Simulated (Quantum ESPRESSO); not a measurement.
## Grüneisen parameters and expansion of BeS (F-43m)

Aim: how the vibrations of BeS shift with volume, and the expansion that follows.

Experimental results on record:
- heat capacity C_P per formula unit 34.2 J/mol/K and bulk modulus 105 GPa near room temperature (given in “High-Throughput Prediction of Finite-Temperature Properties using the Quasi-Harmonic Approximation”, 2016, arXiv:1603.06924)

Method: DFT LDA, scalar-relativistic, plane waves, PseudoDojo norm-conserving pseudopotentials, in Quantum ESPRESSO 7.5.

The database entry behind the starting cell differs from later determinations by our own check (0.1 to 0.3 % short, probably kX units), so it need not match the best structure at ambient conditions.

**1. Starting point**

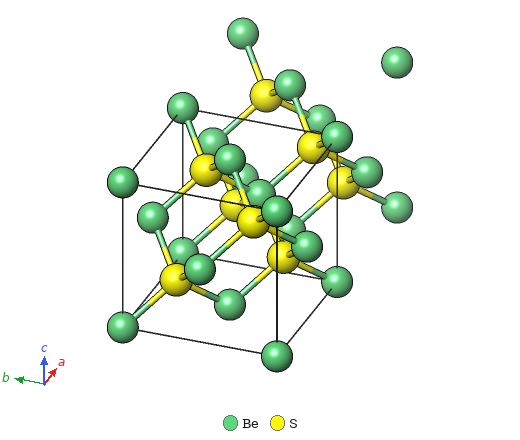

The starting structure, seen from a free direction (beryllium green, sulfur yellow). 2×1×1 cells are drawn. This picture shows the conventional cell, with its axes. Bonds to atoms that aren't drawn are left out. Some periodic images of atoms are drawn too.

**2. Probe on a coarse mesh**

Before spending time, one coarse run tells the gap and the pressure of the starting cell.

probe.in

```
 &control
    calculation='scf',
    prefix='x',
    outdir='./tmp',
    pseudo_dir='./pseudo',
    tprnfor=.true.,
    tstress=.true.,
    verbosity='high',
 /
 &system
    ibrav=0,
    nat=2,
    ntyp=2,
    ecutwfc=88.0,
    occupations='smearing',
    smearing='gaussian',
    degauss=0.01,
 /
 &electrons
    conv_thr=1.0d-07,
    mixing_beta=0.7,
    electron_maxstep=100,
 /
ATOMIC_SPECIES
 Be      9.0122  Be.upf
 S      32.0600  S.upf
CELL_PARAMETERS angstrom
     0.000000000    2.425000000    2.425000000
     2.425000000    0.000000000    2.425000000
     2.425000000    2.425000000    0.000000000
ATOMIC_POSITIONS crystal
 Be     0.000000000   0.000000000   0.000000000
 S      0.250000000   0.250000000   0.250000000
K_POINTS automatic
 6 6 6 0 0 0
```

Command:

```console
$ OMP_NUM_THREADS=1 mpirun -n 8 pw.x -nk 8 -in probe.in > probe.out
```

The log of the run:

```text
Program PWSCF v.7.5

     This program is part of the open-source Quantum ESPRESSO suite
     for quantum simulation of materials; please cite
         "P. Giannozzi et al., J. Phys.:Condens. Matter 21 395502 (2009);
         "P. Giannozzi et al., J. Phys.:Condens. Matter 29 465901 (2017);
         "P. Giannozzi et al., J. Chem. Phys. 152 154105 (2020);
     in publications or presentations arising from this work. More details at

     Message from routine setup:
     using ibrav=0 with symmetry is DISCOURAGED, use correct ibrav instead

     G-vector sticks info
     --------------------
     sticks:   dense  smooth     PW     G-vecs:    dense   smooth      PW
     Sum        1027    1027    301                21595    21595    3479

     Using Slab Decomposition

     bravais-lattice index     =            0
     lattice parameter (alat)  =       6.4808  a.u.
     unit-cell volume          =     192.4695 (a.u.)^3
     number of atoms/cell      =            2
     number of atomic types    =            2
     number of electrons       =        10.00
     number of Kohn-Sham states=            9
     kinetic-energy cutoff     =      88.0000  Ry
     charge density cutoff     =     352.0000  Ry
     scf convergence threshold =      1.0E-07
     mixing beta               =       0.7000
     number of iterations used =            8  plain     mixing
     Exchange-correlation= SLA  PW   NOGX NOGC
                           (   1   4   0   0   0   0   0)

     celldm(1)=   6.480755  celldm(2)=   0.000000  celldm(3)=   0.000000
     celldm(4)=   0.000000  celldm(5)=   0.000000  celldm(6)=   0.000000

     crystal axes: (cart. coord. in units of alat)
               a(1) = (   0.000000   0.707107   0.707107 )
               a(2) = (   0.707107   0.000000   0.707107 )
               a(3) = (   0.707107   0.707107   0.000000 )

     reciprocal axes: (cart. coord. in units 2 pi/alat)
               b(1) = ( -0.707107  0.707107  0.707107 )
               b(2) = (  0.707107 -0.707107  0.707107 )
               b(3) = (  0.707107  0.707107 -0.707107 )

     PseudoPot. # 1 for Be read from file:
     ./pseudo/Be.upf
     Pseudo is Norm-conserving, Zval =  4.0
     Using radial grid of 1358 points,  4 beta functions with:
                l(1) =   0
                l(2) =   0
                l(3) =   1
                l(4) =   1

     PseudoPot. # 2 for S  read from file:
     ./pseudo/S.upf
     Pseudo is Norm-conserving + core correction, Zval =  6.0
     Using radial grid of 1132 points,  6 beta functions with:
                l(1) =   0
                l(2) =   0
                l(3) =   1
                l(4) =   1
                l(5) =   2
                l(6) =   2

     atomic species   valence    mass     pseudopotential
     Be                4.00     9.01220     Be( 1.00)
     S                 6.00    32.06000     S ( 1.00)

     24 Sym. Ops. (no inversion) found

                                    s                        frac. trans.

      isym =  1     identity

 cryst.   s( 1) = (     1          0          0      )
                  (     0          1          0      )
                  (     0          0          1      )

 cart.    s( 1) = (  1.0000000 -0.0000000  0.0000000 )
                  ( -0.0000000  1.0000000  0.0000000 )
                  ( -0.0000000  0.0000000  1.0000000 )

      isym =  2     180 deg rotation - cart. axis [0,0,1]

 cryst.   s( 2) = (     0          1         -1      )
                  (     1          0         -1      )
                  (     0          0         -1      )

 cart.    s( 2) = ( -1.0000000  0.0000000  0.0000000 )
                  (  0.0000000 -1.0000000  0.0000000 )
                  (  0.0000000 -0.0000000  1.0000000 )

      isym =  3     180 deg rotation - cart. axis [0,1,0]

 cryst.   s( 3) = (     0         -1          1      )
                  (     0         -1          0      )
                  (     1         -1          0      )

 cart.    s( 3) = ( -1.0000000 -0.0000000 -0.0000000 )
                  (  0.0000000  1.0000000 -0.0000000 )
                  (  0.0000000  0.0000000 -1.0000000 )

      isym =  4     180 deg rotation - cart. axis [1,0,0]

 cryst.   s( 4) = (    -1          0          0      )
                  (    -1          0          1      )
                  (    -1          1          0      )

 cart.    s( 4) = (  1.0000000  0.0000000 -0.0000000 )
                  ( -0.0000000 -1.0000000 -0.0000000 )
                  ( -0.0000000 -0.0000000 -1.0000000 )

      isym =  5     120 deg rotation - cart. axis [-1,-1,-1]

 cryst.   s( 5) = (     0          0          1      )
[...]
cart.    s( 5) = (  0.0000000  1.0000000 -0.0000000 )
[...]
isym =  6     120 deg rotation - cart. axis [-1,1,1]

 cryst.   s( 6) = (     1         -1          0      )
[...]
cart.    s( 6) = ( -0.0000000 -1.0000000 -0.0000000 )
[...]
isym =  7     120 deg rotation - cart. axis [1,1,-1]

 cryst.   s( 7) = (    -1          1          0      )
[...]
cart.    s( 7) = ( -0.0000000  1.0000000  0.0000000 )
[...]
isym =  8     120 deg rotation - cart. axis [1,-1,1]

 cryst.   s( 8) = (     0          0         -1      )
[...]
cart.    s( 8) = (  0.0000000 -1.0000000  0.0000000 )
[...]
isym =  9     120 deg rotation - cart. axis [1,1,1]

 cryst.   s( 9) = (     0          1          0      )
[...]
cart.    s( 9) = ( -0.0000000  0.0000000  1.0000000 )
[...]
isym = 10     120 deg rotation - cart. axis [-1,1,-1]

 cryst.   s(10) = (    -1          0          1      )
[...]
cart.    s(10) = (  0.0000000 -0.0000000  1.0000000 )
[...]
isym = 11     120 deg rotation - cart. axis [1,-1,-1]

 cryst.   s(11) = (     1          0         -1      )
[...]
cart.    s(11) = (  0.0000000  0.0000000 -1.0000000 )
[...]
isym = 12     120 deg rotation - cart. axis [-1,-1,1]

 cryst.   s(12) = (     0         -1          0      )
[...]
cart.    s(12) = ( -0.0000000 -0.0000000 -1.0000000 )
[...]
isym = 13     inv. 180 deg rotation - cart. axis [1,1,0]

 cryst.   s(13) = (     1          0         -1      )
[...]
cart.    s(13) = (  0.0000000 -1.0000000  0.0000000 )
[...]
isym = 14     inv. 180 deg rotation - cart. axis [1,-1,0]

[...]
13.0523

     occupation numbers
     1.0000   1.0000   1.0000   1.0000   1.0000   0.0000   0.0000   0.0000
     0.0000

          k = 0.2357 0.2357-0.2357 (  2695 PWs)   bands (ev):

   -92.0155  -7.2141   0.7565   4.5189   4.5189  10.7279  11.8701  11.8702
    15.5157

     occupation numbers
     1.0000   1.0000   1.0000   1.0000   1.0000   0.0000   0.0000   0.0000
     0.0000

          k =-0.3536-0.3536 0.3536 (  2692 PWs)   bands (ev):

   -92.0155  -6.6826  -0.4801   4.3131   4.3131  10.6998  11.7702  11.7702
    16.2810

     occupation numbers
     1.0000   1.0000   1.0000   1.0000   1.0000   0.0000   0.0000   0.0000
     0.0000

          k = 0.2357 0.0000-0.0000 (  2694 PWs)   bands (ev):

   -92.0156  -7.8913   3.8091   4.4122   4.4122  10.1761  12.4565  12.4565
    12.4689

     occupation numbers
     1.0000   1.0000   1.0000   1.0000   1.0000   0.0000   0.0000   0.0000
     0.0000

          k = 0.3536 0.1179-0.1179 (  2693 PWs)   bands (ev):

   -92.0155  -7.2584   1.6421   3.8552   3.8919  10.3447  12.6982  12.9471
    13.3510

     occupation numbers
     1.0000   1.0000   1.0000   1.0000   1.0000   0.0000   0.0000   0.0000
     0.0000

          k =-0.2357-0.4714 0.4714 (  2668 PWs)   bands (ev):

   -92.0155  -6.5720  -0.0269   3.1997   3.7960  10.5887  12.6287  13.0638
    15.0272

     occupation numbers
     1.0000   1.0000   1.0000   1.0000   1.0000   0.0000   0.0000   0.0000
     0.0000

          k =-0.1179-0.3536 0.3536 (  2690 PWs)   bands (ev):

   -92.0155  -6.7550   0.3637   2.9224   4.2493  11.1144  12.5428  12.6201
    15.4083

     occupation numbers
     1.0000   1.0000   1.0000   1.0000   1.0000   0.0000   0.0000   0.0000
     0.0000

          k = 0.0000-0.2357 0.2357 (  2690 PWs)   bands (ev):

[...]
occupation numbers
[...]
k = 0.4714 0.0000-0.0000 (  2690 PWs)   bands (ev):

[...]
occupation numbers
[...]
k =-0.1179-0.5893 0.5893 (  2678 PWs)   bands (ev):

[...]
occupation numbers
[...]
k =-0.0000-0.4714 0.4714 (  2662 PWs)   bands (ev):

[...]
occupation numbers
[...]
k =-0.7071 0.0000 0.0000 (  2698 PWs)   bands (ev):

   -92.0155  -6.1390   0.3240   2.6871   2.6871   8.2606  10.1497  17.9045
    17.9046

     occupation numbers
     1.0000   1.0000   1.0000   1.0000   1.0000   0.0000   0.0000   0.0000
     0.0000

          k =-0.2357-0.4714 0.7071 (  2692 PWs)   bands (ev):

   -92.0155  -6.6379   0.9413   2.3389   3.4202  10.9473  12.1954  13.0659
    15.4680

     occupation numbers
     1.0000   1.0000   1.0000   1.0000   1.0000   0.0000   0.0000   0.0000
     0.0000

          k =-0.1179-0.3536 0.5893 (  2684 PWs)   bands (ev):

   -92.0155  -6.2508   0.4558   1.8898   2.9351  11.3621  12.2254  14.6965
    15.4163

     occupation numbers
     1.0000   1.0000   1.0000   1.0000   1.0000   0.0000   0.0000   0.0000
     0.0000

          k =-0.7071 0.2357 0.0000 (  2680 PWs)   bands (ev):

   -92.0155  -6.0960   0.7478   1.9043   2.1112  10.3228  11.8826  15.1897
    15.6792

     occupation numbers
     1.0000   1.0000   1.0000   1.0000   1.0000   0.0000   0.0000   0.0000
     0.0000

     the Fermi energy is     6.9450 ev

!    total energy              =     -49.94153016 Ry
     estimated scf accuracy    <       0.00000003 Ry
     smearing contrib. (-TS)   =      -0.00000000 Ry
     internal energy E=F+TS    =     -49.94153016 Ry

     The total energy is F=E-TS. E is the sum of the following terms:
     one-electron contribution =     -16.22284725 Ry
     hartree contribution      =       7.52622579 Ry
     xc contribution           =     -11.03208090 Ry
     ewald contribution        =     -30.21282779 Ry

     convergence has been achieved in   5 iterations

     Forces acting on atoms (cartesian axes, Ry/au):

     atom    1 type  1   force =     0.00000000    0.00000000    0.00000000
     atom    2 type  2   force =     0.00000000    0.00000000    0.00000000
     The non-local contrib.  to forces
     atom    1 type  1   force =    -0.00000000   -0.00000000    0.00000000
     atom    2 type  2   force =    -0.00000000    0.00000000   -0.00000000
     The ionic contribution  to forces
     atom    1 type  1   force =     0.00000000    0.00000000    0.00000000
     atom    2 type  2   force =     0.00000000   -0.00000000    0.00000000
     The local contribution  to forces
     atom    1 type  1   force =    -0.00000000   -0.00000000   -0.00000000
     atom    2 type  2   force =    -0.00000000   -0.00000000   -0.00000000
     The core correction contribution to forces
     atom    1 type  1   force =     0.00000000    0.00000000    0.00000000
     atom    2 type  2   force =    -0.00000000    0.00000000   -0.00000000
     The Hubbard contrib.    to forces
     atom    1 type  1   force =     0.00000000    0.00000000    0.00000000
     atom    2 type  2   force =     0.00000000    0.00000000    0.00000000
     The SCF correction term to forces
     atom    1 type  1   force =     0.00000000   -0.00000000    0.00000000
     atom    2 type  2   force =    -0.00000000    0.00000000   -0.00000000

     Total force =     0.000000     Total SCF correction =     0.000000

     Computing stress (Cartesian axis) and pressure

          total   stress  (Ry/bohr**3)                   (kbar)     P=      -31.97
  -0.00021734   0.00000000  -0.00000000          -31.97        0.00       -0.00
   0.00000000  -0.00021734   0.00000000            0.00      -31.97        0.00
   0.00000000   0.00000000  -0.00021734            0.00        0.00      -31.97

     kinetic stress (kbar)  12729.19      0.00     -0.00
                               -0.00  12729.19     -0.00
                               -0.00     -0.00  12729.19

     local   stress (kbar)  -2163.94      0.00      0.00
                                0.00  -2163.94      0.00
                                0.00      0.00  -2163.94

     nonloc. stress (kbar)  -2392.81      0.00      0.00
                                0.00  -2392.81      0.00
                                0.00      0.00  -2392.81

     hartree stress (kbar)   1917.44      0.00      0.00
                                0.00   1917.44      0.00
                                0.00      0.00   1917.44

     exc-cor stress (kbar)   -923.91      0.00      0.00
                                0.00   -923.91      0.00
                                0.00      0.00   -923.91

     corecor stress (kbar)  -1500.69      0.00      0.00
                                0.00  -1500.69      0.00
                                0.00      0.00  -1500.69

     ewald   stress (kbar)  -7697.26     -0.00     -0.00
                               -0.00  -7697.26      0.00
                               -0.00      0.00  -7697.26

     hubbard stress (kbar)      0.00      0.00      0.00
                                0.00      0.00      0.00
                                0.00      0.00      0.00

     DFT-D   stress (kbar)      0.00      0.00      0.00
[...]
XDM     stress (kbar)      0.00      0.00      0.00
[...]
dft-nl  stress (kbar)      0.00      0.00      0.00
                                0.00      0.00      0.00
                                0.00      0.00      0.00

     TS-vdW  stress (kbar)      0.00      0.00      0.00
                                0.00      0.00      0.00
                                0.00      0.00      0.00

     MDB     stress (kbar)      0.00      0.00      0.00
                                0.00      0.00      0.00
                                0.00      0.00      0.00

     3D-RISM stress (kbar)      0.00      0.00      0.00
                                0.00      0.00      0.00
                                0.00      0.00      0.00

     Writing all to output data dir ./tmp/x.save/ :
     XML data file, charge density, pseudopotentials, collected wavefunctions

   JOB DONE.
```

Wall time 1.5 s (8 MPI ranks of Arm Neoverse V1, shared host); 11 s of CPU time.

A gap read on the k-mesh alone can miss the band edges.

Numbers from this step:

| Property | Result |
| --- | --- |
| volume per atom | 14.26 Å³ |
| pressure | -3.197 GPa |
| gap on the k-mesh | 2.903 eV |

The start is under -3.2 GPa at this level and looks like an insulator or semiconductor on this mesh.

(Continued in part 2 of 8.)

[Logs are printed without paths, hosts, clocks, repeated set-up lines and the standing remarks that a program may print on its own settings, such as how far it seeks lower states.]

[Hosts, paths, dates, database ids (printed as entryN), source tags and the programs' standing remarks are cut or masked in the printed files.]

[A step with changed settings may run another functional than the one named; its input shows which.]

[Of the runs on displaced cells, only some may be shown.]
